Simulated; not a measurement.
## PdTe: 5 runs along one coordinate

System: PdTe (P6₃/mmc, 4 atoms in the cell).
Method: DFT PBEsol, scalar-relativistic, plane waves, PAW, no spin polarisation.

The 5 runs differ only in the geometry, by a strain of the cell at fixed fractional positions. Against run 3, the strain is εxx = η and εyy = η. The structure derives from an entry of the Crystallography Open Database.

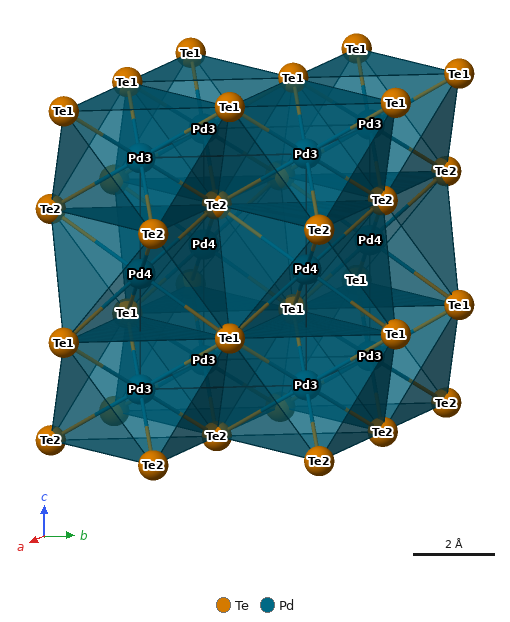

Figure 1. The structure of run 3 (polyhedral view of the cell of the calculation, seen slightly off an axis; polyhedra are completed across the faces of the cell; atoms are numbered from 1 in the order of the input). An atom can appear more than once, as a periodic image.

### Input of run 3
```yaml
crystal:
  lattice:
    - [4.1520982337, 0.0, 0.0]
    - [-2.0760491169, 3.5958225494, 0.0]
    - [0.0, 0.0, 5.842057]
  atoms:
    - { symbol: Te, position: [0.3333333333, 0.6666666667, 0.25] }
    - { symbol: Te, position: [0.6666666667, 0.3333333333, 0.75] }
    - { symbol: Pd, position: [0.0, 0.0, 0.0] }
    - { symbol: Pd, position: [0.0, 0.0, 0.5] }
basis:
  ecutwfc: 420
kpoints:
  mp_grid: { grid: [12, 12, 8] }
hamiltonian:
  xc: pbesol
scf:
  occupations: { method: gaussian, width: 0.15 }
output:
  forces: true
  stress: true
  eigenvalues: true
```

Command:
```bash
dft run input.yaml --threads 1 --pin off --max-ram 2560MiB --backend cpu --events-out ev --progress --plain --runs-dir out
```

Run 2 differs from it as follows:
```diff
-    - [4.1520982337, 0.0, 0.0]
-    - [-2.0760491169, 3.5958225494, 0.0]
+    - [4.0898167602, 0.0, 0.0]
+    - [-2.0449083801, 3.5418852111, 0.0]
```

### Results, with one run withheld

| run | strain parameter η (%) | free energy per atom, from the lowest run given (meV) | pressure (GPa) |
| --- | --- | --- | --- |
| 1 | −3.0000 | 7.78 | 3.34 |
| 2 | −1.5000 | ? | ? |
| 3 | 0.0000 | 0.00 | −3.73 |
| 4 | 1.5000 | 18.03 | −6.43 |
| 5 | 3.0000 | 48.28 | −8.67 |

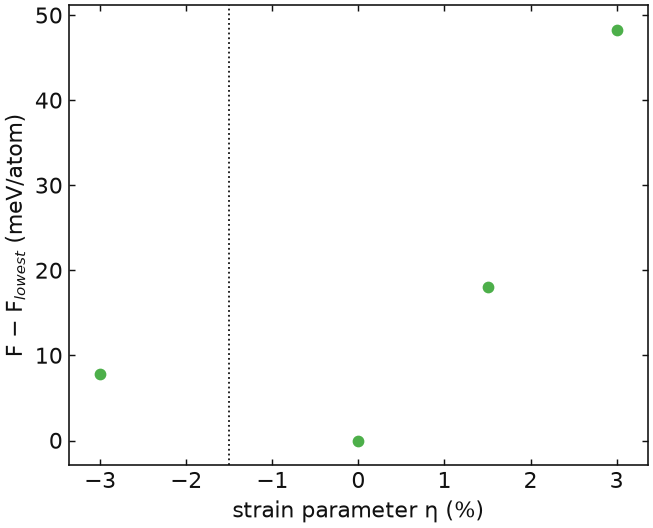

Figure 2. Free energy per atom of the runs given; the dotted line marks run 2.

Estimate the energy of run 2 from the others.

A quadratic polynomial in the coordinate, fitted to the 4 runs given, misses them by at most 0.52 meV per atom. With x = η − 0.3750, it reads F = 3.3721 + 9.1022 x + 3.0782 x² (meV per atom). At run 2 it gives −2.87 meV per atom, and the run itself gives −4.06. The fit has its minimum at η = −1.1035 %. The fit misses that run by 1.19 meV per atom.

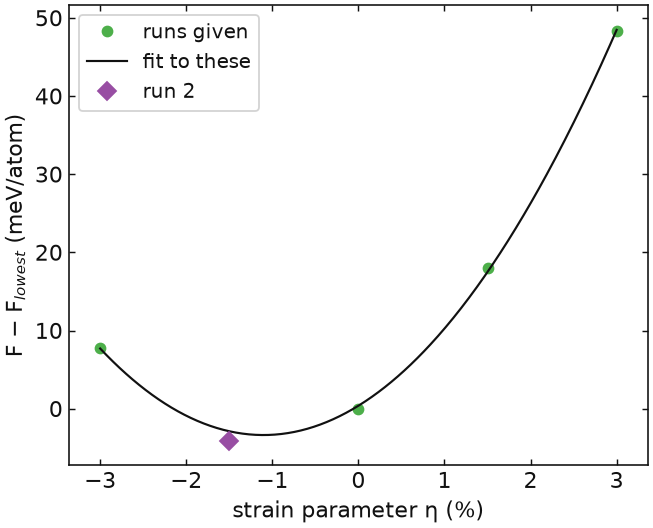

Figure 3. The fit and the withheld run.

### Output, shortened to warnings, some set-up lines, iterations and results (run 2)
```
Basis set: ecut = 420 eV, 1651 PW (Γ), exchange–correlation on 60×60×80 points (8 copies of the dense FFT grid, shifted against one another)
Symmetry: 24 space group operations
k-points: 95 of 1152
Initial density: superposition of atomic densities (neutral atoms: chi_scale 0, normalization atom), corrected by the library's trained network
[...]
SCF iter   1: F=—  HF=-27617.824162 eV  |F-HF|=—  |Δ(HF+E_count)|=         —  Δρ=9.03e-3  dr2=7.75e-2  ethr=1.77e-3  ⟨swp⟩=7.1  Hψ=15809  notcnv=0
SCF iter   2: F=—  HF=-27617.815519 eV  |F-HF|=—  |Δ(HF+E_count)|=   8.64e-3  Δρ=6.09e-3  dr2=2.41e-2  ethr=1.14e-4  ⟨swp⟩=2.2  Hψ=7912  notcnv=0  defer=10
SCF iter   3: F=—  HF=-27617.808095 eV  |F-HF|=—  |Δ(HF+E_count)|=   7.42e-3  Δρ=9.79e-4  dr2=8.86e-4  ethr=3.54e-5  ⟨swp⟩=2.0  Hψ=6777  notcnv=0  defer=10
SCF iter   4: F=—  HF=-27617.807922 eV  |F-HF|=—  |Δ(HF+E_count)|=   1.73e-4  Δρ=1.07e-4  dr2=1.00e-5  ethr=1.30e-6  ⟨swp⟩=2.0  Hψ=4834  notcnv=0  defer=10
SCF iter   5: F=—  HF=-27617.807917 eV  |F-HF|=—  |Δ(HF+E_count)|=   4.84e-6  Δρ=1.39e-5  dr2=1.18e-7  ethr=1.47e-8  ⟨swp⟩=2.1  Hψ=5337  notcnv=0  defer=10
SCF iter   6: F=-27617.807917 eV  HF=-27617.807917 eV  |F-HF|=7.28e-10  |Δ(HF+E_count)|=   1.55e-8  Δρ=1.87e-6  dr2=2.33e-9  ethr=1.47e-10  ⟨swp⟩=9.4  Hψ=16466  notcnv=0
SCF 1 converged in 6 iterations: F = -27617.807917 eV  dr2 = 2.33e-9
SCF converged after 6 iterations
Free energy (F): -27617.807917 eV
Harris-Foulkes:  -27617.807917 eV  (|F-HF|=7.28e-10)
Internal energy: -27617.783421 eV  (E = F + TS)
E sigma→0 (E₀):  -27617.795669 eV
Entropy (-TS):   -0.024496 eV (-6.124 meV/atom)
Fermi energy:    14.848868 eV
--- Per-component energies (eV) ---
  E_band       = -826.367724
  E_kinetic    = 1393.513693
  E_local      = -6502.922579  (includes V_loc(G=0)·N_el)
  E_nonlocal   = -175.206334
  E_hartree    = 3257.100373
  E_xc         = -583.631839
  E_vxc        = -632.773908  (∫ρ·V_xc dr)
  E_paw        = -16541.519223  (= ΣΔE_a)
  E_vpaw       = -1423.179204  (= ΣTr[D̂ρ^β])
  E_aug_tail   = 0.000034  (compensation charges beyond the density's cutoff)
  E_ewald      = -8466.472224
  E_core_change = 1.354679  (= ΣΔE_core)
  E_smearing   = -0.024496  (= −TS)
  E_closure    = 0.000000  (closes the sum)
  Σ components = -27617.807917   (vs F -27617.807917, Δ=0.00e0)
--- Forces (eV/Å), atoms counted from 1 ---
  atom   1  Te     0.00000000     0.00000000     0.00000000
  atom   2  Te    -0.00000000    -0.00000000     0.00000000
  atom   3  Pd    -0.00000000     0.00000000    -0.00000000
  atom   4  Pd    -0.00000000     0.00000000     0.00000000
  max |Σ_I F_I| component: 5.78e-19 eV/Å
--- Stress (GPa, compression-positive) ---
        0.882879       0.000000       0.000000
        0.000000       0.882879       0.000000
        0.000000       0.000000      -3.263409
  P = ⅓ Tr σ = -0.4992 GPa (-4.992 kbar)
```

Cost: 5 timed runs behind this (PBEsol single point; inputs of 4 atoms) needed 15 to 19 s of wall time each (median 18 s), on one thread of Arm Neoverse V1. The hosts were shared with other jobs. The program was a development build.
